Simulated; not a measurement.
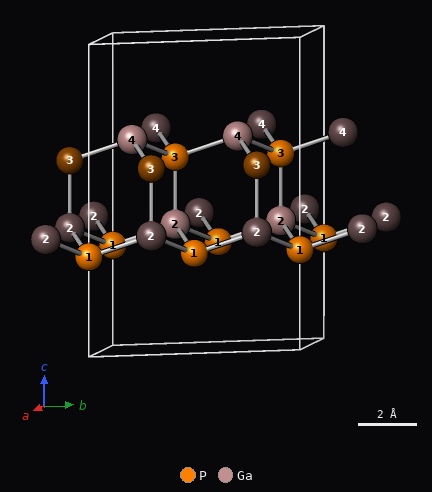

Figure 1. The structure as given in the input (ball-and-stick view of the 1 × 2 repeat of the cell, with the vacuum cut short, seen slightly off an axis; neighbours outside the cell are drawn fainter; atoms are numbered from 1 in the order of the input). An atom can appear more than once, as a periodic image.

**GaP: geometry relaxation (part 1 of 2)**

The run: geometry relaxation of GaP (slab, 4 atoms in the cell). Method and program: DFT PBEsol, scalar-relativistic, plane waves, PAW, PAW set soft_1, no spin polarisation.

The structure derives from an entry of the Crystallography Open Database. The input holds or restrains some coordinates. Forces given for the steps count only the free coordinates. Figures and captions count atoms from 1; the log counts them from 0 in places.

### Input
```yaml
crystal:
  lattice:
    - [3.8458659577, 0.0, 0.0]
    - [-1.9229329788, 3.3306176189, 0.0]
    - [0.0, 0.0, 17.9251705064]
  atoms:
    - { symbol: P, position: [0.0, 0.0, 0.3905123244] }
    - { symbol: Ga, position: [0.3333333333, 0.6666666667, 0.4343073946] }
    - { symbol: P, position: [0.3333333333, 0.6666666667, 0.5656926054] }
    - { symbol: Ga, position: [0.6666666667, 0.3333333333, 0.6094876756] }
basis:
  ecutwfc: 420
kpoints:
  mp_grid: { grid: [9, 9, 1] }
hamiltonian:
  xc: pbesol
  pseudopotentials: { kind: paw, paw: { folder: soft_1 } }
scf:
  occupations: { method: gaussian, width: 0.05 }
output:
  forces: true
  eigenvalues: true
  write_density: true
  write_potential: true
  elf: true
  volumetric_format: npy
relax:
  adjacent_minimum: "off"
  f_tol: 0.03
  max_steps: 50
  constraints: [{ sites: [0, 1] }]
efield:
  axis: 3
  dipole_correction: true
  ramp_width: 0.04
```

Command:
```bash
dft run input.yaml --threads 2 --pin off --max-ram 6144MiB --backend cpu --events-out ev --progress --plain --runs-dir out
```

### Output
```
Warning: [file] the record states the generating functional pbe (its physics header spells it `PBE`), which answers neither for hamiltonian.xc's functional nor for the pbesol family's — results may be inconsistent (PPs are generated against a specific XC)
Warning: [file] the record states the generating functional pbe (its physics header spells it `PBE`), which answers neither for hamiltonian.xc's functional nor for the pbesol family's — results may be inconsistent (PPs are generated against a specific XC)
Engine: dft, aarch64-unknown-linux-gnu
Pseudopotentials: kind: paw
Pseudopotential: P, paw, valence charge 5, recommended cutoff 420 eV (normal), [file]
Pseudopotential: Ga, paw, valence charge 13, recommended cutoff 420 eV (normal), [file]
Functional definition: PBEsol
  exchange = pbesol_x
  correlation = pbesol_c
Crystal: 4 atoms, lattice volume = 229.605 Å³
Basis set: ecut = 420 eV, 4451 PW (Γ), exchange–correlation on 54×54×240 points (8 copies of the dense FFT grid, shifted against one another)
Bands: 22, of which v1, the nominal top of the filled ones, is band 18 counted from 1 (17 counted from 0)
Symmetry: 6 space group operations
Space group: P3m1 (ITA 156), of the structure as read, at distance tolerance 6.1e-5 Å
k-points: 12 of 81 (time reversal used)
Non-local potential: P, projectors of the file, l = 0: 2, l = 1: 2, l = 2: 1
Non-local potential: Ga, projectors of the file, l = 0: 2, l = 1: 2, l = 2: 3, l = 3: 1
PAW form: soft (Blöchl's): semilocal exchange-correlation on the pseudo side does not see the compensation charge
PAW frozen core: P, regenerated for the run's functional, and the local potential with it (the file was generated under x = pbe(κ = 0.804, μ = 0.2195149727645171), c = pbe(β = 0.06672455060314922))
PAW frozen core: Ga, regenerated for the run's functional, and the local potential with it (the file was generated under x = pbe(κ = 0.804, μ = 0.2195149727645171), c = pbe(β = 0.06672455060314922))
PAW one-centre angular grid: P, 110 points (default); XC on 64 Gauss nodes
PAW one-centre angular grid: Ga, 590 points (default); XC on 64 Gauss nodes
Initial density: superposition of atomic densities (neutral atoms: chi_scale 0, normalization atom)
Initial wavefunctions: pseudopotential atomic-orbital guess
Functional: x = pbesol(κ = 0.804, μ = 0.12345679012345678), c = pbesol(β = 0.046)
SCF iter   1: F=—  HF=-8967.229959 eV  |F-HF|=—  |Δ(HF+E_count)|=         —  Δρ=2.90e-2  dr2=6.67e0  ethr=3.10e-3  p=0.000 e·Å  D=6.22e-10 V/Å  ΔV_dip=-0.00 eV  dr2_dipole=2.13e0  V_vac-E_F(+/−)=6.10/6.10 eV  ⟨swp⟩=8.8  Hψ=1652  notcnv=0
efield: sawtooth ramp at fractional position 0.9800 (placed from the atoms, in the widest stretch of the axis that holds none; the zero of the levels goes with the place), width 0.0400; the density the first Hamiltonian is built on has a dipole p = 0.000 e·Å; the dipole correction subtracts the counter field D = 6.22e-10 V/Å, which shifts the + side's vacuum level by -0.00 eV against the − side's; the planar-averaged density in the ramp window peaks in size at 1.2e-6 e/Å³
preconditioner: auto → Resta (q_TF=auto, 2.003 Å⁻¹)  ε∞=2.3  [insulator: Δε(μ)=1.714 eV  Ē_g=12.917 eV  σ=0.050 eV  W_gap=1.00  n_scr=28 (ndim 8)  ℏωp=14.7 eV  f_vac=0.565  D(μ)=0.00/eV (n_scr^D=0)  ε∞_Penn≈2.3  vacuum switching on, ρ_ref=1.2e-2 e/Å³]
SCF iter   2: F=—  HF=-8970.954639 eV  |F-HF|=—  |Δ(HF+E_count)|=    3.72e0  Δρ=4.30e-2  dr2=7.50e1  ethr=3.10e-3  p=0.549 e·Å  D=4.33e-1 V/Å  ΔV_dip=-7.76 eV  dr2_dipole=3.62e1  V_vac-E_F(+/−)=0.59/8.35 eV  ⟨swp⟩=5.2  Hψ=763  notcnv=0  recentre
preconditioner: auto → LDOS  [insulator: Δε(μ)=0.158 eV  Ē_g=12.838 eV  σ=0.050 eV  W_gap=0.93  n_scr=28 (ndim 8)  ℏωp=14.7 eV  f_vac=0.573  D(μ)=1.45/eV (n_scr^D=6)  ε∞_Penn≈2.3  β→1.0]
SCF iter   3: F=—  HF=-8966.751250 eV  |F-HF|=—  |Δ(HF+E_count)|=    4.20e0  Δρ=2.20e-2  dr2=4.15e0  ethr=3.10e-3  p=0.023 e·Å  D=1.81e-2 V/Å  ΔV_dip=-0.32 eV  dr2_dipole=1.46e0  V_vac-E_F(+/−)=5.65/5.97 eV  ⟨swp⟩=4.6  Hψ=721  notcnv=0
SCF iter   4: F=—  HF=-8966.179993 eV  |F-HF|=—  |Δ(HF+E_count)|=   5.71e-1  Δρ=7.52e-3  dr2=2.81e-1  ethr=3.10e-3  p=0.151 e·Å  D=1.19e-1 V/Å  ΔV_dip=-2.14 eV  dr2_dipole=5.41e-2  V_vac-E_F(+/−)=3.95/6.09 eV  ⟨swp⟩=2.8  Hψ=438  notcnv=0
SCF iter   5: F=—  HF=-8966.166095 eV  |F-HF|=—  |Δ(HF+E_count)|=   1.39e-2  Δρ=4.50e-3  dr2=5.47e-1  ethr=7.80e-4  p=0.189 e·Å  D=1.49e-1 V/Å  ΔV_dip=-2.67 eV  dr2_dipole=2.48e-1  V_vac-E_F(+/−)=3.22/5.89 eV  ⟨swp⟩=4.7  Hψ=631  notcnv=0
SCF iter   6: F=—  HF=-8966.137226 eV  |F-HF|=—  |Δ(HF+E_count)|=   2.89e-2  Δρ=1.36e-3  dr2=7.26e-2  ethr=7.80e-4  p=0.171 e·Å  D=1.34e-1 V/Å  ΔV_dip=-2.41 eV  dr2_dipole=3.19e-2  V_vac-E_F(+/−)=3.32/5.73 eV  ⟨swp⟩=2.3  Hψ=355  notcnv=0
SCF iter   7: F=—  HF=-8966.133493 eV  |F-HF|=—  |Δ(HF+E_count)|=   3.73e-3  Δρ=4.04e-4  dr2=1.20e-3  ethr=2.02e-4  p=0.164 e·Å  D=1.29e-1 V/Å  ΔV_dip=-2.32 eV  dr2_dipole=4.07e-4  V_vac-E_F(+/−)=3.38/5.69 eV  ⟨swp⟩=2.2  Hψ=303  notcnv=0
SCF iter   8: F=—  HF=-8966.133478 eV  |F-HF|=—  |Δ(HF+E_count)|=   1.55e-5  Δρ=2.47e-4  dr2=1.83e-3  ethr=3.35e-6  p=0.164 e·Å  D=1.29e-1 V/Å  ΔV_dip=-2.32 eV  dr2_dipole=7.91e-4  V_vac-E_F(+/−)=3.36/5.68 eV  ⟨swp⟩=2.3  Hψ=400  notcnv=0
SCF iter   9: F=—  HF=-8966.133433 eV  |F-HF|=—  |Δ(HF+E_count)|=   4.46e-5  Δρ=1.77e-4  dr2=9.83e-4  ethr=3.35e-6  p=0.164 e·Å  D=1.29e-1 V/Å  ΔV_dip=-2.31 eV  dr2_dipole=4.62e-4  V_vac-E_F(+/−)=3.37/5.68 eV  ⟨swp⟩=1.2  Hψ=266  notcnv=0
SCF iter  10: F=—  HF=-8966.133386 eV  |F-HF|=—  |Δ(HF+E_count)|=   4.74e-5  Δρ=4.23e-5  dr2=2.42e-5  ethr=2.73e-6  p=0.162 e·Å  D=1.28e-1 V/Å  ΔV_dip=-2.29 eV  dr2_dipole=7.72e-6  V_vac-E_F(+/−)=3.39/5.68 eV  ⟨swp⟩=1.0  Hψ=264  notcnv=0
SCF iter  11: F=—  HF=-8966.133386 eV  |F-HF|=—  |Δ(HF+E_count)|=   1.75e-7  Δρ=3.39e-5  dr2=3.30e-5  ethr=6.25e-8  p=0.162 e·Å  D=1.28e-1 V/Å  ΔV_dip=-2.29 eV  dr2_dipole=1.29e-5  V_vac-E_F(+/−)=3.39/5.68 eV  ⟨swp⟩=18.0  Hψ=3023  notcnv=0
SCF iter  12: F=-8966.133383 eV  HF=-8966.133384 eV  |F-HF|=2.94e-7  |Δ(HF+E_count)|=   1.93e-6  Δρ=6.33e-6  dr2=2.35e-7  ethr=6.25e-8  p=0.162 e·Å  D=1.28e-1 V/Å  ΔV_dip=-2.29 eV  dr2_dipole=8.51e-8  V_vac-E_F(+/−)=3.39/5.68 eV  ⟨swp⟩=11.7  Hψ=2421  notcnv=0
SCF 1 converged in 12 iterations: F = -8966.133383 eV  dr2 = 2.35e-7
  greatest PAW one-centre occupation: 0.995 electrons in one spin orbital (limit 2), on the Ga atom at site 3 (counted from 0), in its partial waves of l = 2
relax step   1: F+E_penalty+E_count = -8966.13338338 eV  Δ(F+E_penalty+E_count) = +0.000e0 eV  max|allowed force component| = 1.432e0 eV/Å  Δτ_max = 0.0000 Å  (12 SCF iters, dr2 threshold 2.25e-5 eV, accepted)
Initial density: handed on by an earlier stage of this run
Initial wavefunctions: those handed on with the density
iter 1 solved again at ethr=3.21e-4 eV; its pass at ethr=3.10e-3 eV (dr2=1.16e-1 eV) is discarded
SCF iter   1: F=—  HF=-8966.238324 eV  |F-HF|=—  |Δ(HF+E_count)|=         —  Δρ=2.95e-3  dr2=1.06e-1  ethr=3.21e-4  p=0.162 e·Å  D=1.28e-1 V/Å  ΔV_dip=-2.29 eV  dr2_dipole=3.96e-2  V_vac-E_F(+/−)=3.31/5.60 eV  ⟨swp⟩=1.5  Hψ=1127  notcnv=0
efield: sawtooth ramp at fractional position 0.9800 (handed on by an earlier solve), width 0.0400; the density the first Hamiltonian is built on has a dipole p = 0.162 e·Å; the dipole correction subtracts the counter field D = 1.28e-1 V/Å, which shifts the + side's vacuum level by -2.29 eV against the − side's; the planar-averaged density in the ramp window peaks in size at 3.1e-6 e/Å³
preconditioner: auto → Resta (q_TF=auto, 2.003 Å⁻¹)  ε∞=2.2  [insulator: Δε(μ)=0.218 eV  Ē_g=13.162 eV  σ=0.050 eV  W_gap=1.00  n_scr=28 (ndim 8)  ℏωp=14.7 eV  f_vac=0.583  D(μ)=0.01/eV (n_scr^D=0)  ε∞_Penn≈2.2  vacuum switching on, ρ_ref=1.3e-2 e/Å³]
SCF iter   2: F=—  HF=-8966.347725 eV  |F-HF|=—  |Δ(HF+E_count)|=   1.09e-1  Δρ=8.85e-3  dr2=2.54e0  ethr=2.93e-4  p=0.235 e·Å  D=1.86e-1 V/Å  ΔV_dip=-3.33 eV  dr2_dipole=1.18e0  V_vac-E_F(+/−)=2.77/6.10 eV  ⟨swp⟩=4.2  Hψ=506  notcnv=0  recentre
preconditioner: auto → LDOS  [insulator: Δε(μ)=0.253 eV  Ē_g=13.080 eV  σ=0.050 eV  W_gap=0.50  n_scr=28 (ndim 8)  ℏωp=14.7 eV  f_vac=0.583  D(μ)=4.74/eV (n_scr^D=28)  ε∞_Penn≈2.3  β→1.0]
SCF iter   3: F=—  HF=-8966.233526 eV  |F-HF|=—  |Δ(HF+E_count)|=   1.14e-1  Δρ=2.23e-3  dr2=5.87e-2  ethr=2.93e-4  p=0.166 e·Å  D=1.31e-1 V/Å  ΔV_dip=-2.35 eV  dr2_dipole=2.09e-2  V_vac-E_F(+/−)=3.29/5.63 eV  ⟨swp⟩=3.6  Hψ=504  notcnv=0
SCF iter   4: F=—  HF=-8966.228934 eV  |F-HF|=—  |Δ(HF+E_count)|=   4.59e-3  Δρ=1.41e-3  dr2=5.40e-3  ethr=1.63e-4  p=0.174 e·Å  D=1.37e-1 V/Å  ΔV_dip=-2.45 eV  dr2_dipole=6.23e-4  V_vac-E_F(+/−)=3.23/5.68 eV  ⟨swp⟩=1.7  Hψ=282  notcnv=0
SCF iter   5: F=—  HF=-8966.230268 eV  |F-HF|=—  |Δ(HF+E_count)|=   1.33e-3  Δρ=1.10e-3  dr2=4.02e-2  ethr=1.50e-5  p=0.178 e·Å  D=1.41e-1 V/Å  ΔV_dip=-2.52 eV  dr2_dipole=1.70e-2  V_vac-E_F(+/−)=3.21/5.73 eV  ⟨swp⟩=2.1  Hψ=384  notcnv=0
SCF iter   6: F=—  HF=-8966.228315 eV  |F-HF|=—  |Δ(HF+E_count)|=   1.95e-3  Δρ=3.77e-4  dr2=4.73e-3  ethr=1.50e-5  p=0.175 e·Å  D=1.38e-1 V/Å  ΔV_dip=-2.47 eV  dr2_dipole=2.12e-3  V_vac-E_F(+/−)=3.25/5.72 eV  ⟨swp⟩=1.1  Hψ=265  notcnv=0
SCF iter   7: F=—  HF=-8966.228049 eV  |F-HF|=—  |Δ(HF+E_count)|=   2.66e-4  Δρ=4.97e-5  dr2=2.05e-5  ethr=1.31e-5  p=0.172 e·Å  D=1.36e-1 V/Å  ΔV_dip=-2.43 eV  dr2_dipole=9.60e-6  V_vac-E_F(+/−)=3.27/5.71 eV  ⟨swp⟩=1.0  Hψ=288  notcnv=0
SCF iter   8: F=-8966.227968 eV  HF=-8966.228055 eV  |F-HF|=8.71e-5  |Δ(HF+E_count)|=   6.26e-6  Δρ=4.44e-5  dr2=6.21e-5  ethr=5.70e-8  p=0.172 e·Å  D=1.36e-1 V/Å  ΔV_dip=-2.43 eV  dr2_dipole=2.93e-5  V_vac-E_F(+/−)=3.28/5.71 eV  ⟨swp⟩=17.3  Hψ=3174  notcnv=0
SCF 2 converged in 8 iterations: F = -8966.227968 eV  dr2 = 6.21e-5
relax step   2: F+E_penalty+E_count = -8966.22796834 eV  Δ(F+E_penalty+E_count) = -9.458e-2 eV  max|allowed force component| = 7.144e-1 eV/Å  Δτ_max = 0.0637 Å  (8 SCF iters, dr2 threshold 1.00e-4 eV, accepted)
iter 1 solved again at ethr=1.28e-4 eV; its pass at ethr=3.10e-3 eV (dr2=4.60e-2 eV) is discarded
SCF iter   1: F=—  HF=-8966.272809 eV  |F-HF|=—  |Δ(HF+E_count)|=         —  Δρ=2.77e-3  dr2=3.68e-2  ethr=1.28e-4  p=0.172 e·Å  D=1.36e-1 V/Å  ΔV_dip=-2.43 eV  dr2_dipole=5.01e-3  V_vac-E_F(+/−)=3.23/5.66 eV  ⟨swp⟩=1.6  Hψ=1136  notcnv=0
efield: sawtooth ramp at fractional position 0.9800 (handed on by an earlier solve), width 0.0400; the density the first Hamiltonian is built on has a dipole p = 0.172 e·Å; the dipole correction subtracts the counter field D = 1.36e-1 V/Å, which shifts the + side's vacuum level by -2.43 eV against the − side's; the planar-averaged density in the ramp window peaks in size at 1.0e-6 e/Å³
preconditioner: auto → LDOS  [insulator: Δε(μ)=0.131 eV  Ē_g=13.140 eV  σ=0.050 eV  W_gap=0.94  n_scr=28 (ndim 8)  ℏωp=14.7 eV  f_vac=0.579  D(μ)=0.20/eV (n_scr^D=2)  ε∞_Penn≈2.3  β→1.0]
SCF iter   2: F=—  HF=-8966.274833 eV  |F-HF|=—  |Δ(HF+E_count)|=   2.02e-3  Δρ=2.03e-3  dr2=6.54e-2  ethr=1.02e-4  p=0.186 e·Å  D=1.46e-1 V/Å  ΔV_dip=-2.62 eV  dr2_dipole=1.71e-2  V_vac-E_F(+/−)=3.20/5.82 eV  ⟨swp⟩=4.0  Hψ=615  notcnv=0
SCF iter   3: F=—  HF=-8966.267386 eV  |F-HF|=—  |Δ(HF+E_count)|=   7.45e-3  Δρ=5.22e-4  dr2=4.81e-3  ethr=1.02e-4  p=0.172 e·Å  D=1.36e-1 V/Å  ΔV_dip=-2.43 eV  dr2_dipole=2.17e-3  V_vac-E_F(+/−)=3.22/5.66 eV  ⟨swp⟩=2.5  Hψ=370  notcnv=0
SCF iter   4: F=—  HF=-8966.267040 eV  |F-HF|=—  |Δ(HF+E_count)|=   3.46e-4  Δρ=1.51e-4  dr2=1.43e-4  ethr=1.34e-5  p=0.176 e·Å  D=1.39e-1 V/Å  ΔV_dip=-2.49 eV  dr2_dipole=2.12e-5  V_vac-E_F(+/−)=3.21/5.70 eV  ⟨swp⟩=1.2  Hψ=363  notcnv=0
SCF iter   5: F=-8966.267010 eV  HF=-8966.267014 eV  |F-HF|=3.93e-6  |Δ(HF+E_count)|=   2.59e-5  Δρ=3.32e-5  dr2=5.44e-6  ethr=8.86e-8  p=0.177 e·Å  D=1.39e-1 V/Å  ΔV_dip=-2.50 eV  dr2_dipole=1.41e-6  V_vac-E_F(+/−)=3.21/5.70 eV  ⟨swp⟩=15.1  Hψ=2993  notcnv=0
SCF 3 converged in 5 iterations: F = -8966.267010 eV  dr2 = 5.44e-6
relax step   3: F+E_penalty+E_count = -8966.26701007 eV  Δ(F+E_penalty+E_count) = -3.904e-2 eV  max|allowed force component| = 1.493e-1 eV/Å  Δτ_max = 0.1093 Å  (5 SCF iters, dr2 threshold 3.19e-5 eV, accepted)
SCF iter   1: F=—  HF=-8966.270454 eV  |F-HF|=—  |Δ(HF+E_count)|=         —  Δρ=8.57e-4  dr2=8.84e-3  ethr=6.44e-5  p=0.177 e·Å  D=1.39e-1 V/Å  ΔV_dip=-2.50 eV  dr2_dipole=3.12e-3  V_vac-E_F(+/−)=3.18/5.68 eV  ⟨swp⟩=3.6  Hψ=669  notcnv=0
efield: sawtooth ramp at fractional position 0.9800 (handed on by an earlier solve), width 0.0400; the density the first Hamiltonian is built on has a dipole p = 0.177 e·Å; the dipole correction subtracts the counter field D = 1.39e-1 V/Å, which shifts the + side's vacuum level by -2.50 eV against the − side's; the planar-averaged density in the ramp window peaks in size at 1.3e-6 e/Å³
preconditioner: auto → LDOS  [insulator: Δε(μ)=0.106 eV  Ē_g=13.150 eV  σ=0.050 eV  W_gap=0.87  n_scr=28 (ndim 8)  ℏωp=14.7 eV  f_vac=0.580  D(μ)=0.36/eV (n_scr^D=2)  ε∞_Penn≈2.3  β→1.0]
SCF iter   2: F=—  HF=-8966.270811 eV  |F-HF|=—  |Δ(HF+E_count)|=   3.57e-4  Δρ=7.79e-4  dr2=1.59e-2  ethr=2.46e-5  p=0.185 e·Å  D=1.46e-1 V/Å  ΔV_dip=-2.62 eV  dr2_dipole=6.90e-3  V_vac-E_F(+/−)=3.15/5.77 eV  ⟨swp⟩=1.6  Hψ=383  notcnv=0
SCF iter   3: F=—  HF=-8966.269728 eV  |F-HF|=—  |Δ(HF+E_count)|=   1.08e-3  Δρ=1.58e-4  dr2=5.10e-4  ethr=2.46e-5  p=0.178 e·Å  D=1.40e-1 V/Å  ΔV_dip=-2.52 eV  dr2_dipole=2.11e-4  V_vac-E_F(+/−)=3.18/5.69 eV  ⟨swp⟩=2.0  Hψ=314  notcnv=0
SCF iter   4: F=—  HF=-8966.269689 eV  |F-HF|=—  |Δ(HF+E_count)|=   3.94e-5  Δρ=3.01e-5  dr2=5.78e-6  ethr=1.42e-6  p=0.179 e·Å  D=1.41e-1 V/Å  ΔV_dip=-2.53 eV  dr2_dipole=1.01e-6  V_vac-E_F(+/−)=3.18/5.71 eV  ⟨swp⟩=2.0  Hψ=326  notcnv=0
SCF iter   5: F=-8966.269688 eV  HF=-8966.269688 eV  |F-HF|=2.59e-7  |Δ(HF+E_count)|=   4.46e-7  Δρ=1.21e-5  dr2=5.44e-7  ethr=3.87e-9  p=0.179 e·Å  D=1.41e-1 V/Å  ΔV_dip=-2.53 eV  dr2_dipole=6.30e-8  V_vac-E_F(+/−)=3.18/5.71 eV  ⟨swp⟩=15.9  Hψ=2977  notcnv=0
SCF 4 converged in 5 iterations: F = -8966.269688 eV  dr2 = 5.44e-7
  Residual-converged pass: ⟨swp⟩=1.2  Hψ=315  notcnv=0  max |occ|·‖R‖ = 6.9e-9 eV (tolerance 1.0e-8 eV)  dr2=5.44e-7  dr2_onsite=1.05e-7  max |Δocc| = 8.1e-11
relax step   4: F+E_penalty+E_count = -8966.26968813 eV  Δ(F+E_penalty+E_count) = -2.678e-3 eV  max|allowed force component| = 8.049e-3 eV/Å  Δτ_max = 0.0250 Å  (5 SCF iters, dr2 threshold 1.39e-6 eV, accepted)
iter 1 solved again at ethr=1.55e-9 eV; its pass at ethr=3.10e-3 eV (dr2=5.59e-7 eV) is discarded
SCF iter   1: F=—  HF=-8966.269701 eV  |F-HF|=—  |Δ(HF+E_count)|=         —  Δρ=1.22e-5  dr2=5.59e-7  ethr=1.55e-9  p=0.179 e·Å  D=1.41e-1 V/Å  ΔV_dip=-2.53 eV  dr2_dipole=6.72e-8  V_vac-E_F(+/−)=3.18/5.71 eV  ⟨swp⟩=1.0  Hψ=816  notcnv=0
efield: sawtooth ramp at fractional position 0.9800 (handed on by an earlier solve), width 0.0400; the density the first Hamiltonian is built on has a dipole p = 0.179 e·Å; the dipole correction subtracts the counter field D = 1.41e-1 V/Å, which shifts the + side's vacuum level by -2.53 eV against the − side's; the planar-averaged density in the ramp window peaks in size at 1.3e-6 e/Å³
preconditioner: auto → LDOS  [insulator: Δε(μ)=0.061 eV  Ē_g=13.149 eV  σ=0.050 eV  W_gap=0.61  n_scr=28 (ndim 8)  ℏωp=14.7 eV  f_vac=0.580  D(μ)=0.77/eV (n_scr^D=4)  ε∞_Penn≈2.3  β→1.0]
SCF iter   2: F=—  HF=-8966.269689 eV  |F-HF|=—  |Δ(HF+E_count)|=   1.24e-5  Δρ=1.28e-5  dr2=1.13e-6  ethr=1.55e-9  p=0.179 e·Å  D=1.41e-1 V/Å  ΔV_dip=-2.53 eV  dr2_dipole=2.42e-7  V_vac-E_F(+/−)=3.18/5.71 eV  ⟨swp⟩=2.5  Hψ=490  notcnv=0
SCF iter   3: F=-8966.269689 eV  HF=-8966.269689 eV  |F-HF|=5.44e-8  |Δ(HF+E_count)|=   2.60e-7  Δρ=2.32e-6  dr2=5.30e-8  ethr=2.78e-10  p=0.179 e·Å  D=1.41e-1 V/Å  ΔV_dip=-2.53 eV  dr2_dipole=1.57e-8  V_vac-E_F(+/−)=3.18/5.71 eV  ⟨swp⟩=9.8  Hψ=2259  notcnv=0
SCF 5 converged in 3 iterations: F = -8966.269689 eV  dr2 = 5.30e-8
relax step   5: F+E_penalty+E_count = -8966.26968851 eV  Δ(F+E_penalty+E_count) = -3.724e-7 eV  max|allowed force component| = 8.156e-3 eV/Å  Δτ_max = 0.0000 Å  (3 SCF iters, accepted)
```
